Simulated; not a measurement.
# Magnons of YCo₂

YCo₂ (space group Fd3̄m, No. 227), with a = 7.215 Å. Magnons computed with LDA, from exchange couplings between the atomic moments.

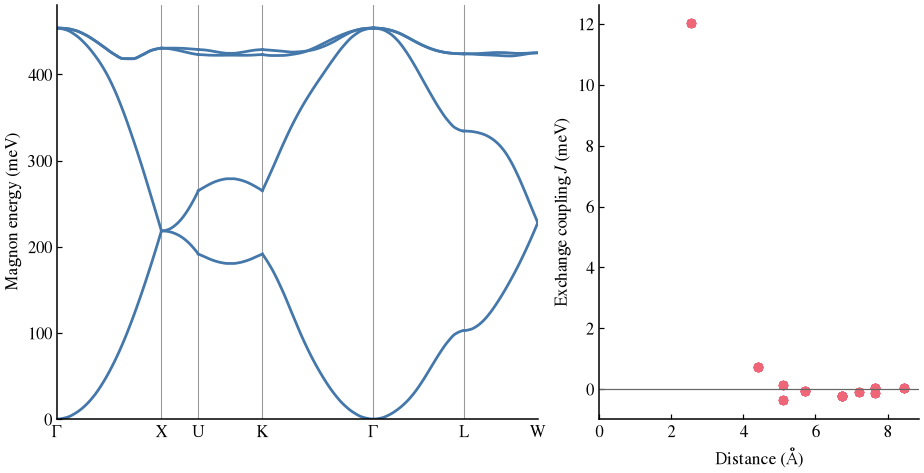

The order computed is ferromagnetic, with moments of 1.07 μB on Co. It is the lowest of the few orders that were tried for this material, which needn't be the order found in nature. Four branches, one for each magnetic atom of the cell, reach up to 453.9 meV, at Γ. From Γ towards X the lowest branch starts as the square of the wavevector, as it should in a ferromagnet; the stiffness in that direction is about 300 meV Å². The right-hand panel shows the strongest couplings. The largest, 12.0 meV between Co atoms 2.55 Å apart, favours parallel moments. Energies are minus the sum of J e·e′ over all pairs, each counted twice, with unit vectors e. Spin–orbit coupling, which would open a small gap at Γ, and the damping by electron–hole excitations are left out. In a metal that damping can wash out the upper part of the spectrum.

Run time: 9.6 min on 4 threads of Arm Neoverse V1, shared host (SCF, exchange couplings and bands, from a saved state, LDA, spin-polarised, YCo2, 6 atoms, k-mesh 8×8×8, cutoff 420 eV). The earlier runs whose files it reads are not counted.
